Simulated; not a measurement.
# Magnons of KRhF₆

KRhF₆ in the trigonal space group R3̄, with a = 7.391 Å and c = 7.168 Å. Magnons computed with LDA with a Hubbard term (U − J = 2.0 eV on Rh, a chosen value on which the result depends), from exchange couplings between the atomic moments.

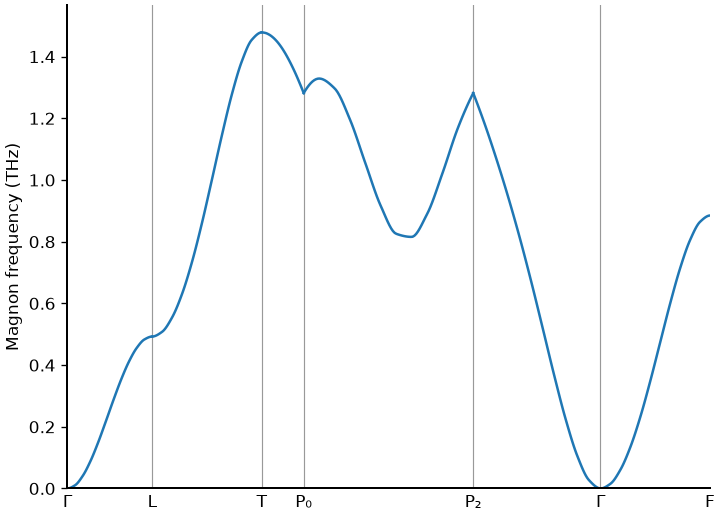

The order computed is ferromagnetic, with moments of 0.89 μB on Rh. Of the magnetic orders that were compared for this material it has the lowest energy; the real crystal may still order differently. The one branch reaches up to 1.48 THz, at T. From Γ towards L the lowest branch starts as the square of the wavevector, as it should in a ferromagnet; the stiffness in that direction is about 12 meV Å². The calculation is adiabatic: no gap from magnetic anisotropy, and no damping, which in a metal can wash out the upper branches.

Whether KRhF₆ takes this structure at room conditions isn't tested here.

Measured cost: 53 s on 4 threads of Intel Xeon Platinum 8488C (Sapphire Rapids), shared host (SCF, exchange couplings and bands, from a saved state, LDA+U, spin-polarised, KRhF6, 8 atoms, k-mesh 6×6×6, cutoff 420 eV). The earlier runs whose files it reads are not counted.
